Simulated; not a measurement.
# ε₂ of CdS: r²SCAN, PBE and LDA compared

Greenockite (CdS) in the hexagonal space group P6₃mc; a = 4.150 Å and c = 6.737 Å. The same cell was run with r²SCAN, PBE and LDA on 9 × 9 × 5 k-points with the bands interpolated in between, for independent particles. The plot shows ε₂ for a field along the optic axis.

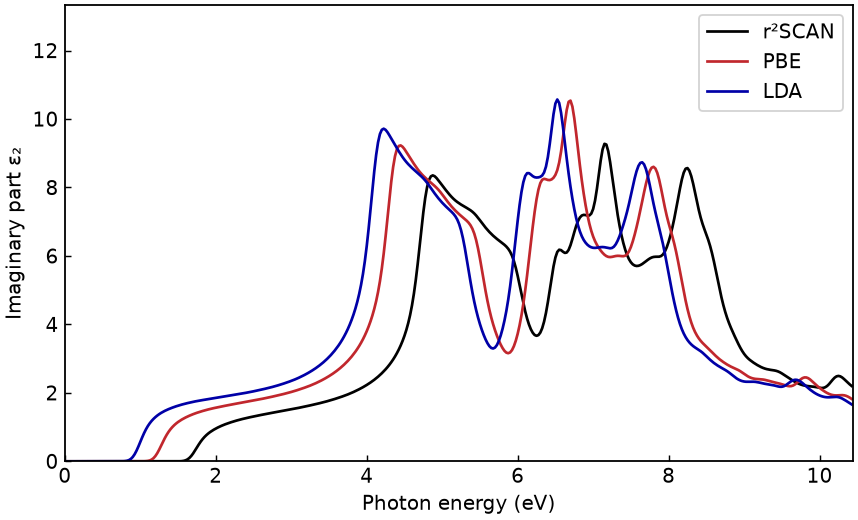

| functional | smallest vertical gap (eV) | ε∞, field along the optic axis | one peak of ε₂ (eV) |
| --- | --- | --- | --- |
| r²SCAN | 1.65 | 5.64 | 7.2 |
| PBE | 1.19 | 6.44 | 6.7 |
| LDA | 0.91 | 7.08 | 6.5 |

r²SCAN opens the widest vertical gap, 1.65 eV, 0.74 eV more than LDA, and has the lowest ε∞. Moved up by 0.65 eV, the curve of LDA stays within 16 % of the tallest peak from that of r²SCAN. Excitons are missing, so measured absorption is stronger near its onset. Local fields are left out. All of these functionals as a rule give too small a gap.

Values given without a source come from calculations.

Run times and hardware (SCF, optical response and bands, CdS, 4 atoms, k-mesh 6×6×4, dense mesh 9×9×5), all on 4 threads of AMD EPYC (Zen 3), shared host:

| level | cutoff | wall time |
| --- | --- | --- |
| LDA | 420 eV | 82 s |
| r2SCAN | 500 eV | 2 min |
| PBE | 420 eV | 84 s |
